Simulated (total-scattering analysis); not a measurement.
# Heat capacity and thermal expansion of zinc-blende ZnS

512 atoms of zinc-blende ZnS were heated step by step at zero pressure. The method: classical molecular dynamics, Stillinger-Weber II-VI potential (Zhou et al., Phys. Rev. B 88, 085309 (2013)). Each point is an average over 5.2 ps; the energy holds the mean potential energy and 3/2 kT of motion.

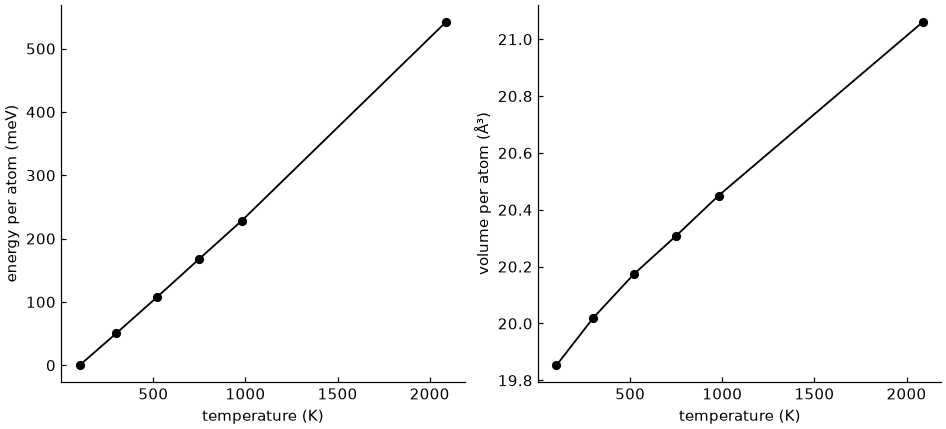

In the crystal the energy rises in a nearly straight line. Up to 750 K its slope is 3.00 k per atom (k is Boltzmann's constant). Classical mechanics gives 3 k for atoms on harmonic springs, half in motion and half in the springs: the rule of Dulong and Petit. Quantum effects, which this run leaves out, would lower it at low temperature. The volume per atom grows with it. A straight line up to 750 K means a linear expansion coefficient of 12 × 10⁻⁶ per K (a third of the relative slope of the volume). That is this potential's value, not a measured one. None of the runs shown melted in its few picoseconds. A small perfect crystal without a surface can be heated well beyond its melting point before it melts.

```
T (K)    state  energy from the first point (meV/atom)  volume (Å³/atom)
  100  crystal                                     0.0            19.853
  300  crystal                                    50.7            20.020
  520  crystal                                   107.6            20.173
  750  crystal                                   168.1            20.309
  980  crystal                                   228.2            20.450
 2090  crystal                                   542.4            21.061
```

Unless a measurement is named, the values are calculated.

Run time: 39 s on 1 thread of Arm Neoverse V2, shared host (LAMMPS, dynamics of 29009 steps in all, ZnS, 512 atoms).
